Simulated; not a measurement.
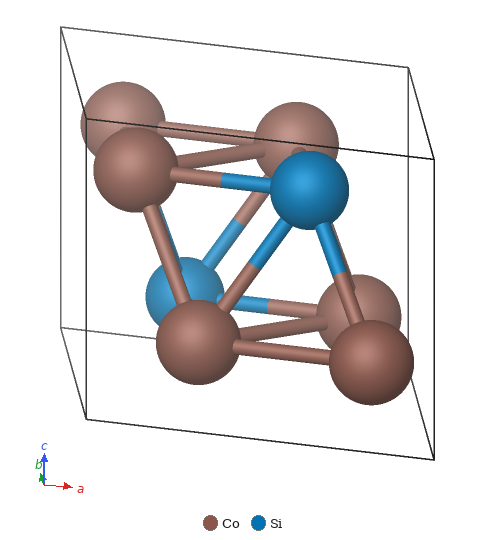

A ball-and-stick picture of a crystal structure, seen from a general direction. The wireframe shows the conventional unit cell.

State composition, symmetry and coordination.

The material is Co₃Si. Space group: P6_3/mmc (No. 194). Lattice: primitive hexagonal. Cell content 6 Co, 2 Si; Z = 2. Each Co atom is coordinated by eight Co and four Si in an anticuboctahedral arrangement. Around each Si lie twelve Co in an anticuboctahedral arrangement. The bonds build a three-dimensional framework.

It derives from a structure listed in the Materials Project. Earlier steps of the study, as a rule a relaxation of our own, may have changed the cell and positions, so they can lie some per cent off the listed ones. An electronic-structure calculation with the program was run on it.

At this level of theory the run's own cell isn't at rest (stretched, at -13 GPa), so its distances can differ from those at equilibrium, the more so the softer the solid.

Run time: the PBEsol single point behind this (8 atoms in its input) took 25 s of wall time on 2 threads of Arm Neoverse V1, with a peak memory of 0.69 GiB. The host was shared with other jobs. The program was a development build.
